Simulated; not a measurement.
# Zone-centre vibrations of CsI

CsI, cubic, space group Pm3̄m (No. 221), a = 4.507 Å. The modes were computed with PBEsol by linear response (a plane-wave cutoff of 420 eV and 8 × 8 × 8 k-points), at the computed lattice constants. Each line is drawn with a width of 4 cm⁻¹, chosen for the plot; the lines are those of transverse modes, and the longitudinal ones of polar modes lie higher.

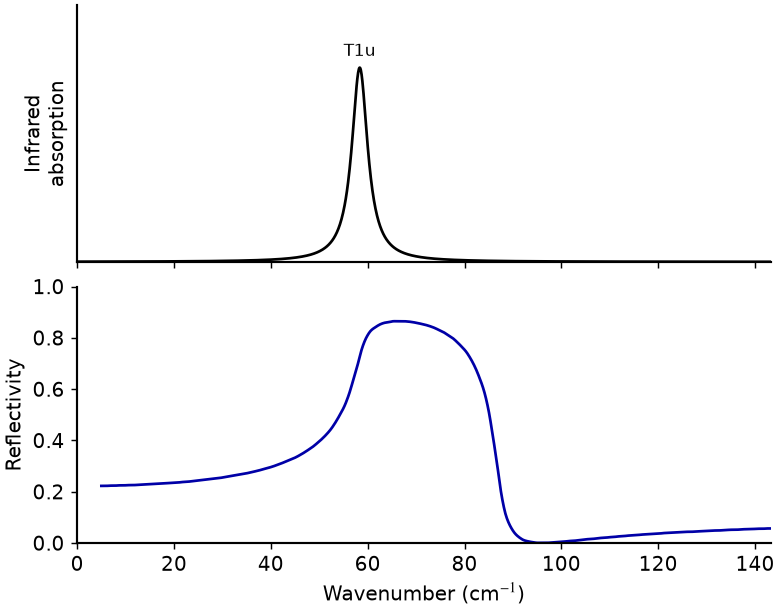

With two atoms in the primitive cell there are 3 optical modes. The two transverse ones lie at 58.4 cm⁻¹; the longitudinal one is lifted by its electric field. No mode appears in both spectra, as must be in a crystal with inversion symmetry. The vibrations raise the dielectric constant from 3.50 (electrons alone) to 7.75. By the Lyddane–Sachs–Teller relation the longitudinal partner of the single infrared mode then lies at 87 cm⁻¹. More than 80 % of the light is reflected from about 60 to 80 cm⁻¹: the reststrahlen band. The reflectivity treats each mode as an oscillator whose damping is assumed to be 2 % of its frequency.

Cost of the run (DFPT phonons and Raman tensors, PBEsol, CsI, 2 atoms, k-mesh 8×8×8, cutoff 420 eV): 70 s of wall time on 4 threads of Arm Neoverse V1, shared host.
